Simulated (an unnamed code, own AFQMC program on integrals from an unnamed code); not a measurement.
# SiN (quartet): quantum Monte Carlo beside coupled cluster at distance Si1–N2 = 4.127 Å, 6-31G

How near does AFQMC come to the top of the ladder for SiN (quartet)?

Computed with the unnamed code, Gaussian basis, and an in-house AFQMC program on its integrals; all values are calculated. Level: 6-31G, frozen cores.

The runs, in order: Full CI; PBE (unrestricted); r2SCAN (unrestricted); PBE0 (unrestricted); B3LYP (unrestricted); wB97M-V (unrestricted); B2PLYP (unrestricted); CCSD(T) on UHF; Full CI; Full CI (sextet); CCSDT(Q) on UHF; CCSDTQ on UHF; Phaseless AFQMC, CISD trial on UHF; Phaseless AFQMC, single-determinant trial on UHF; Free-projection AFQMC, CID trial on UHF; Free-projection AFQMC, CISD trial on UHF; CCSD(T) on ROHF; Full CI in the symmetry of the determinant; Full CI; CCSDT(Q) on ROHF; CCSDTQ on ROHF; Phaseless AFQMC, CISD trial on ROHF; Phaseless AFQMC, single-determinant trial on ROHF; Free-projection AFQMC, CID trial on ROHF.

10 further runs of the same task are left out: 1 for a known fault of the program, 9 that didn't finish.

## (1) The system

The geometry derives from a PBE0/def2-TZVP stationary point (not a proven minimum). One bond is set to the value named and the two fragments are kept rigid.

2 atoms, charge 0, spin multiplicity 4.

Atoms are counted from 1 here; the program's logs count them from 0.

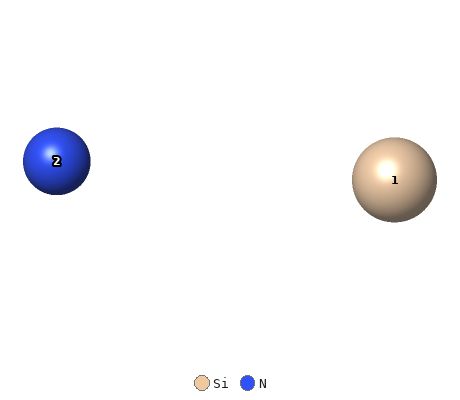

The structure; silicon light orange, nitrogen blue; atoms are numbered from 1 in the order of the file.

## (2) Full CI

The input, in.yaml:

```yaml
crystal:
  periodic: [false, false, false]
  atoms:
    - {symbol: Si, position_ang: [0.000000, 0.000000, 0.000000]}
    - {symbol: N, position_ang: [0.000000, 0.000000, 4.127000]}
basis:
  gaussian: {orbitals: 6-31G}
magnetization: {spin_polarized: false, initial_magnetization: 3}
correlation: {method: fci, electrons: outside_noble_gas}
```

Started as:

```bash
$ dft run in.yaml --threads 1 --pin off --events-out ev --progress --plain --max-ram 24576MiB --backend cuda --devices 0, --max-vram 18GiB
```

Standard output, cut to the lines that bear on the results:

```text
Functional definition: HF
  name "HF"
  cite "Fock, Z. Phys. 61, 126 (1930) doi:10.1007/BF01340294"
  parent pbe
[...]
440 factors; integrals over basis functions are off by at most 2.9e-8 eV
[...]
mean field -9337.62484393 eV, -343.1513837451 hartree, gradient 1.4e-6 eV, S^2 3.750000; 13 other end points of the search recorded, 0 dependent functions left out
[...]
determinant -9337.62484393 eV, -343.1513837451 hartree, with singles and doubles -9339.75252605 eV, -343.2295746206 hartree
determinant -9337.59835009 eV, -343.1504101145 hartree, with singles and doubles -9339.73892156 eV, -343.2290746650 hartree
[...]
determinant -9334.27242718 eV, -343.0281847020 hartree, with singles and doubles -9339.16464359 eV, -343.2079703388 hartree
determinant -9337.62484393 eV, -343.1513837451 hartree, with singles and doubles -9339.75524807 eV, -343.2296746531 hartree
determinant -9337.59835009 eV, -343.1504101145 hartree, with singles and doubles -9339.73417054 eV, -343.2289000683 hartree
unrestricted determinant -9338.77593991 eV, -343.1936857419 hartree, S^2 4.7546
6 core orbitals not correlated: weight in the atoms' cores, before any rotation towards them, 1.000 or more for the frozen orbitals, at most 0.000 for the correlated occupied ones
reference -9337.62484393 eV, -343.1513837451 hartree; 6, 3 occupied and 10, 13 virtual orbitals, 440 factors
state -9340.89348471 eV, -343.2715040780 hartree
Total energy: -9340.89348471 eV, -343.2715040780 hartree
```

Wall time 28 s (1 × NVIDIA H100 80GB HBM3 with 1 thread of AMD EPYC 7R13 (Zen 3), shared host); peak host memory 1.5 GiB.

From the report: 1,120,064 determinants, symmetry A1.

## (3) PBE (unrestricted)

The input, in.yaml:

```yaml
crystal:
  periodic: [false, false, false]
  atoms:
    - {symbol: Si, position_ang: [0.000000, 0.000000, 0.000000]}
    - {symbol: N, position_ang: [0.000000, 0.000000, 4.127000]}
basis:
  gaussian: {orbitals: 6-31G}
magnetization: {spin_polarized: true, initial_magnetization: 3}
hamiltonian: {xc: {name: PBE}}
output: {orbitals: {seedname: orbitals}}
```

Started as:

```bash
$ dft run in.yaml --threads 1 --pin off --events-out ev --progress --plain --max-ram 8192MiB --backend cpu
```

Standard output, cut to the lines that bear on the results:

```text
Functional definition: PBE
  name "PBE"
  cite "Perdew, Burke & Ernzerhof, Phys. Rev. Lett. 77, 3865 (1996) doi:10.1103/PhysRevLett.77.3865"
  parent pbe
[...]
272 factors; integrals over basis functions are off by at most 3.0e-4 eV
[...]
mean field -9352.57836918 eV, -343.7009156621 hartree, gradient 1.0e-6 eV, S^2 4.657829; 19 other end points of the search recorded, 0 dependent functions left out
reference -9352.57839690 eV, -343.7009166806 hartree; 12, 9 occupied and 10, 13 virtual orbitals, 272 factors
Total energy: -9352.57839690 eV, -343.7009166806 hartree
```

It took 3 s on 1 thread of AMD EPYC 7R13 (Zen 3), shared host; peak memory 1.5 GiB.

From the report: ⟨S²⟩ of the determinant 4.658 (pure quartet: 3.75). The determinant is far from a pure spin state, so its energy mixes those of several spin states (harmless only where they are near-degenerate, as at dissociation).

## (4) r2SCAN (unrestricted)

Edit in.yaml of step 3 so:

```diff
@@ -8,3 +8,2 @@
 magnetization: {spin_polarized: true, initial_magnetization: 3}
-hamiltonian: {xc: {name: PBE}}
-output: {orbitals: {seedname: orbitals}}
+hamiltonian: {xc: {name: r2SCAN}}
```

Same command.

Standard output, cut to the lines that bear on the results:

```text
Functional definition: r2SCAN
  name "r2SCAN"
  cite "Furness, Kaplan, Ning, Perdew & Sun, J. Phys. Chem. Lett. 11, 8208 (2020) doi:10.1021/acs.jpclett.0c02405"
  cite "Furness, Kaplan, Ning, Perdew & Sun, J. Phys. Chem. Lett. 11, 9248 (2020) doi:10.1021/acs.jpclett.0c03077"
  parent r2scan
[...]
272 factors; integrals over basis functions are off by at most 3.0e-4 eV
[...]
mean field -9357.06204077 eV, -343.8656875537 hartree, gradient 1.5e-6 eV, S^2 4.709246; 13 other end points of the search recorded, 0 dependent functions left out
reference -9357.06205019 eV, -343.8656878999 hartree; 12, 9 occupied and 10, 13 virtual orbitals, 272 factors
Total energy: -9357.06205019 eV, -343.8656878999 hartree
```

Run time: 4.8 s. Hardware: 1 thread of AMD EPYC 7R13 (Zen 3), shared host; peak memory 1.5 GiB.

From the report: ⟨S²⟩ of the determinant 4.709 (pure quartet: 3.75). The determinant is far from a pure spin state, so its energy mixes those of several spin states (harmless only where they are near-degenerate, as at dissociation).

## (5) PBE0 (unrestricted)

Edit in.yaml of step 4 so:

```diff
@@ -8,2 +8,3 @@
 magnetization: {spin_polarized: true, initial_magnetization: 3}
-hamiltonian: {xc: {name: r2SCAN}}
+hamiltonian: {xc: {name: PBE0}}
+output: {orbitals: {seedname: orbitals}}
```

Same command.

Standard output, cut to the lines that bear on the results:

```text
Functional definition: PBE0
  name "PBE0"
  cite "Adamo & Barone, J. Chem. Phys. 110, 6158 (1999) doi:10.1063/1.478522"
  cite "Perdew, Burke & Ernzerhof, Phys. Rev. Lett. 77, 3865 (1996) doi:10.1103/PhysRevLett.77.3865"
  parent pbe
[...]
272 factors; integrals over basis functions are off by at most 3.0e-4 eV
[...]
mean field -9353.64099613 eV, -343.7399664823 hartree, gradient 4.7e-6 eV, S^2 4.722990; 9 other end points of the search recorded, 0 dependent functions left out
reference -9353.64101681 eV, -343.7399672422 hartree; 12, 9 occupied and 10, 13 virtual orbitals, 272 factors
Total energy: -9353.64101681 eV, -343.7399672422 hartree
```

Wall time 2.1 s (1 thread of AMD EPYC 7R13 (Zen 3), shared host); peak memory 1.5 GiB.

From the report: ⟨S²⟩ of the determinant 4.723 (pure quartet: 3.75). The determinant is far from a pure spin state, so its energy mixes those of several spin states (harmless only where they are near-degenerate, as at dissociation).

## (6) B3LYP (unrestricted)

Edit in.yaml of step 5 so:

```diff
@@ -8,3 +8,2 @@
 magnetization: {spin_polarized: true, initial_magnetization: 3}
-hamiltonian: {xc: {name: PBE0}}
-output: {orbitals: {seedname: orbitals}}
+hamiltonian: {xc: {name: B3LYP}}
```

The command is unchanged.

Standard output, cut to the lines that bear on the results:

```text
Functional definition: B3LYP
  name "B3LYP"
  cite "Stephens, Devlin, Chabalowski & Frisch, J. Phys. Chem. 98, 11623 (1994) doi:10.1021/j100096a001"
  cite "Becke, Phys. Rev. A 38, 3098 (1988) doi:10.1103/PhysRevA.38.3098"
  cite "Lee, Yang & Parr, Phys. Rev. B 37, 785 (1988) doi:10.1103/PhysRevB.37.785"
  cite "Vosko, Wilk & Nusair, Can. J. Phys. 58, 1200 (1980) doi:10.1139/p80-159"
[...]
272 factors; integrals over basis functions are off by at most 3.0e-4 eV
[...]
mean field -9359.17741250 eV, -343.9434260310 hartree, gradient 7.5e-6 eV, S^2 4.705040; 13 other end points of the search recorded, 0 dependent functions left out
reference -9359.17760262 eV, -343.9434330178 hartree; 12, 9 occupied and 10, 13 virtual orbitals, 272 factors
Total energy: -9359.17760262 eV, -343.9434330178 hartree
```

It took 2.5 s on 1 thread of AMD EPYC 7R13 (Zen 3), shared host; peak memory 1.5 GiB.

From the report: ⟨S²⟩ of the determinant 4.705 (pure quartet: 3.75). The determinant is far from a pure spin state, so its energy mixes those of several spin states (harmless only where they are near-degenerate, as at dissociation).

## (7) wB97M-V (unrestricted)

Edit in.yaml of step 6 so:

```diff
@@ -8,2 +8,3 @@
 magnetization: {spin_polarized: true, initial_magnetization: 3}
-hamiltonian: {xc: {name: B3LYP}}
+hamiltonian: {xc: {name: wB97M-V}}
+output: {orbitals: {seedname: orbitals}}
```

Launched as before.

Standard output, cut to the lines that bear on the results:

```text
Functional definition: wB97M-V
  name "wB97M-V"
  cite "Mardirossian & Head-Gordon, J. Chem. Phys. 144, 214110 (2016) doi:10.1063/1.4952647"
  cite "Becke, J. Chem. Phys. 107, 8554 (1997) doi:10.1063/1.475007"
  cite "Vydrov & Van Voorhis, J. Chem. Phys. 133, 244103 (2010) doi:10.1063/1.3521275"
  # Of w^i u^j: cxij and so on, Table III.
[...]
  gx(w, u) = 1 - cx + cx01*u + cx10*w
[...]
272 factors; integrals over basis functions are off by at most 3.0e-4 eV
103 factors; integrals over basis functions are off by at most 3.3e-6 eV
[...]
mean field -9357.71555991 eV, -343.8897039391 hartree, gradient 3.7e-6 eV, S^2 4.732745; 11 other end points of the search recorded, 0 dependent functions left out
reference -9357.71558870 eV, -343.8897049973 hartree; 12, 9 occupied and 10, 13 virtual orbitals, 272 factors
Total energy: -9357.71558870 eV, -343.8897049973 hartree
```

Wall time 12 s (1 thread of AMD EPYC 7R13 (Zen 3), shared host); peak memory 1.5 GiB.

From the report: ⟨S²⟩ of the determinant 4.733 (pure quartet: 3.75). The determinant is far from a pure spin state, so its energy mixes those of several spin states (harmless only where they are near-degenerate, as at dissociation).

## (8) B2PLYP (unrestricted)

Edit in.yaml of step 7 so:

```diff
@@ -8,3 +8,3 @@
 magnetization: {spin_polarized: true, initial_magnetization: 3}
-hamiltonian: {xc: {name: wB97M-V}}
-output: {orbitals: {seedname: orbitals}}
+hamiltonian: {xc: {name: B2PLYP}}
+correlation: {electrons: outside_noble_gas}
```

The command is unchanged.

Standard output, cut to the lines that bear on the results:

```text
Functional definition: B2PLYP
  name "B2PLYP"
  cite "Grimme, J. Chem. Phys. 124, 034108 (2006) doi:10.1063/1.2148954"
  cite "Becke, Phys. Rev. A 38, 3098 (1988) doi:10.1103/PhysRevA.38.3098"
  cite "Lee, Yang & Parr, Phys. Rev. B 37, 785 (1988) doi:10.1103/PhysRevB.37.785"
[...]
272 factors; integrals over basis functions are off by at most 3.0e-4 eV
[...]
mean field -9353.09326708 eV, -343.7198378109 hartree, gradient 2.4e-9 eV, S^2 4.738379; 9 other end points of the search recorded, 0 dependent functions left out
6 core orbitals not correlated: weight in the atoms' cores, before any rotation towards them, 1.000 or more for the frozen orbitals, at most 0.000 for the correlated occupied ones
reference -9353.09338735 eV, -343.7198422306 hartree; 6, 3 occupied and 10, 13 virtual orbitals, 272 factors
second order -1.45255505 eV of doubles, -0.00000000 eV of singles
Total energy: -9353.48557721 eV, -343.7342549423 hartree
```

Run time: 2.3 s. Hardware: 1 thread of AMD EPYC 7R13 (Zen 3), shared host; peak memory 1.5 GiB.

From the report: ⟨S²⟩ of the determinant 4.738 (pure quartet: 3.75). The determinant is far from a pure spin state, so its energy mixes those of several spin states (harmless only where they are near-degenerate, as at dissociation).

## (9) CCSD(T) on UHF

Edit in.yaml of step 8 so:

```diff
@@ -8,3 +8,2 @@
 magnetization: {spin_polarized: true, initial_magnetization: 3}
-hamiltonian: {xc: {name: B2PLYP}}
-correlation: {electrons: outside_noble_gas}
+correlation: {method: ccsd_t, electrons: outside_noble_gas, hamiltonian_folder: ham}
```

Started as:

```bash
$ dft run in.yaml --threads 1 --pin off --events-out ev --progress --plain --max-ram 24576MiB --backend cuda --devices 0, --max-vram 18GiB
```

Standard output, cut to the lines that bear on the results:

```text
Functional definition: HF
  name "HF"
  cite "Fock, Z. Phys. 61, 126 (1930) doi:10.1007/BF01340294"
  parent pbe
[...]
272 factors; integrals over basis functions are off by at most 3.0e-4 eV
[...]
mean field -9338.77590874 eV, -343.1936845964 hartree, gradient 2.6e-9 eV, S^2 4.754573; 36 other end points of the search recorded, 0 dependent functions left out
determinant -9338.77590874 eV, -343.1936845964 hartree, with singles and doubles -9340.84605371 eV, -343.2697610209 hartree
[...]
reference -9338.77590874 eV, -343.1936845964 hartree; 6, 3 occupied and 10, 13 virtual orbitals, 272 factors
second order -1.16129355 eV of doubles, -0.00000000 eV of singles
cycle   1  -2.01855133 eV  change   -2.7e-6 eV  update   4.1e-6
[...]
cycle   5  -2.01856014 eV  change   -1.4e-6 eV  update   2.0e-6
perturbative correction -0.08640605 eV, -0.0031753639 hartree
WARN: these amplitudes may be one of several solutions (largest doubles amplitude 0.79, level shift 0.00 eV)
Total energy: -9340.88087493 eV, -343.2710406772 hartree
```

It took 33 s on 1 × NVIDIA H100 80GB HBM3 with 1 thread of AMD EPYC 7R13 (Zen 3), shared host; peak host memory 1.5 GiB.

From the report: ⟨S²⟩ of the determinant 4.755 (pure quartet: 3.75); correlation -2.1050 eV; T1 0.004; largest double amplitude 0.79. The determinant is far from a pure spin state, so its energy mixes those of several spin states (harmless only where they are near-degenerate, as at dissociation). The report flags that the cluster equations may have other roots.

This run also writes the integrals to the folder ham.

## (10) Full CI

The input, in.yaml:

```yaml
hamiltonian:
  integrals:
    folder: ../ham
correlation: {method: fci}
```

The command is unchanged.

Standard output:

```text
Functional definition: HF
  name "HF"
  cite "Fock, Z. Phys. 61, 126 (1930) doi:10.1007/BF01340294"
  parent pbe
  exchange = exact_x
  correlation = 0
reference -9338.77590874 eV, -343.1936845964 hartree; 6, 3 occupied and 10, 13 virtual orbitals, 272 factors
state -9340.89657732 eV, -343.2716177295 hartree
Total energy: -9340.89657732 eV, -343.2716177295 hartree
```

Run time: 20 s. Hardware: 1 × NVIDIA H100 80GB HBM3 with 1 thread of AMD EPYC 7R13 (Zen 3), shared host; peak host memory 1.5 GiB.

From the report: 1,120,064 determinants.

## (11) Full CI (sextet)

The input, in.yaml:

```yaml
crystal:
  periodic: [false, false, false]
  atoms:
    - {symbol: Si, position_ang: [0.000000, 0.000000, 0.000000]}
    - {symbol: N, position_ang: [0.000000, 0.000000, 4.127000]}
basis:
  gaussian: {orbitals: 6-31G}
magnetization: {spin_polarized: false, initial_magnetization: 5}
correlation: {method: fci, electrons: outside_noble_gas}
```

Launched as before.

Standard output, cut to the lines that bear on the results:

```text
Functional definition: HF
  name "HF"
  cite "Fock, Z. Phys. 61, 126 (1930) doi:10.1007/BF01340294"
  parent pbe
[...]
440 factors; integrals over basis functions are off by at most 2.9e-8 eV
[...]
mean field -9339.23678580 eV, -343.2106215163 hartree, gradient 2.6e-6 eV, S^2 8.750000; 9 other end points of the search recorded, 0 dependent functions left out
[...]
determinant -9339.21387994 eV, -343.2097797413 hartree, with singles and doubles -9340.85715741 eV, -343.2701690745 hartree
6 core orbitals not correlated: weight in the atoms' cores, before any rotation towards them, 1.000 or more for the frozen orbitals, at most 0.000 for the correlated occupied ones
reference -9339.23678580 eV, -343.2106215163 hartree; 7, 2 occupied and 9, 14 virtual orbitals, 440 factors
state -9340.89464957 eV, -343.2715468857 hartree
Total energy: -9340.89464957 eV, -343.2715468857 hartree
```

It took 14 s on 1 × NVIDIA H100 80GB HBM3 with 1 thread of AMD EPYC 7R13 (Zen 3), shared host; peak host memory 1.5 GiB.

From the report: 344,256 determinants, symmetry A1.

## (12) CCSDT(Q) on UHF

The input, in.yaml:

```yaml
crystal:
  periodic: [false, false, false]
  atoms:
    - {symbol: Si, position_ang: [0.000000, 0.000000, 0.000000]}
    - {symbol: N, position_ang: [0.000000, 0.000000, 4.127000]}
basis:
  gaussian: {orbitals: 6-31G}
magnetization: {spin_polarized: true, initial_magnetization: 3}
correlation: {method: ccsdt_q, electrons: outside_noble_gas}
```

Same command.

Standard output, cut to the lines that bear on the results:

```text
Functional definition: HF
  name "HF"
  cite "Fock, Z. Phys. 61, 126 (1930) doi:10.1007/BF01340294"
  parent pbe
[...]
440 factors; integrals over basis functions are off by at most 2.9e-8 eV
[...]
mean field -9338.77594000 eV, -343.1936857452 hartree, gradient 2.3e-9 eV, S^2 4.754573; 36 other end points of the search recorded, 0 dependent functions left out
determinant -9338.77594000 eV, -343.1936857452 hartree, with singles and doubles -9340.84611443 eV, -343.2697632526 hartree
[...]
reference -9338.77594000 eV, -343.1936857452 hartree; 6, 3 occupied and 10, 13 virtual orbitals, 440 factors
second order -1.16130298 eV of doubles, -0.00000000 eV of singles
cycle   1  -1.46914259 eV  change   -3.1e-1 eV  update   5.5e-2
[...]
cycle  34  -2.11929916 eV  change   -2.0e-8 eV  update   1.0e-6
perturbative correction -0.00157977 eV, -0.0000580554 hartree
WARN: these amplitudes may be one of several solutions (largest doubles amplitude 0.96, level shift 0.00 eV)
Total energy: -9340.89681893 eV, -343.2716266082 hartree
```

Run time: 11 s. Hardware: 1 × NVIDIA H100 80GB HBM3 with 1 thread of AMD EPYC 7R13 (Zen 3), shared host; peak host memory 1.5 GiB.

From the report: ⟨S²⟩ of the determinant 4.755 (pure quartet: 3.75); correlation -2.1209 eV; T1 0.003; largest double amplitude 0.96. The determinant is far from a pure spin state, so its energy mixes those of several spin states (harmless only where they are near-degenerate, as at dissociation). The report flags that the cluster equations may have other roots.

## (13) CCSDTQ on UHF

Edit in.yaml of step 12 so:

```diff
@@ -8,2 +8,2 @@
 magnetization: {spin_polarized: true, initial_magnetization: 3}
-correlation: {method: ccsdt_q, electrons: outside_noble_gas}
+correlation: {method: ccsdtq, electrons: outside_noble_gas}
```

Launched as before.

Standard output, cut to the lines that bear on the results:

```text
Functional definition: HF
  name "HF"
  cite "Fock, Z. Phys. 61, 126 (1930) doi:10.1007/BF01340294"
  parent pbe
[...]
440 factors; integrals over basis functions are off by at most 2.9e-8 eV
[...]
mean field -9338.77594000 eV, -343.1936857452 hartree, gradient 2.3e-9 eV, S^2 4.754573; 36 other end points of the search recorded, 0 dependent functions left out
determinant -9338.77594000 eV, -343.1936857452 hartree, with singles and doubles -9340.84611443 eV, -343.2697632526 hartree
[...]
reference -9338.77594000 eV, -343.1936857452 hartree; 6, 3 occupied and 10, 13 virtual orbitals, 440 factors
second order -1.16130298 eV of doubles, -0.00000000 eV of singles
cycle   1  -1.46914304 eV  change   -3.1e-1 eV  update   5.5e-2
[...]
cycle  79  -2.12064011 eV  change    7.8e-9 eV  update   7.5e-7
WARN: these amplitudes may be one of several solutions (largest doubles amplitude 0.96, level shift 0.00 eV)
Total energy: -9340.89658011 eV, -343.2716178319 hartree
```

Wall time 47 s (1 × NVIDIA H100 80GB HBM3 with 1 thread of AMD EPYC 7R13 (Zen 3), shared host); peak host memory 1.5 GiB.

From the report: ⟨S²⟩ of the determinant 4.755 (pure quartet: 3.75); correlation -2.1206 eV; T1 0.003; largest double amplitude 0.96. The determinant is far from a pure spin state, so its energy mixes those of several spin states (harmless only where they are near-degenerate, as at dissociation). The report flags that the cluster equations may have other roots.

[end of part 1 of 3]
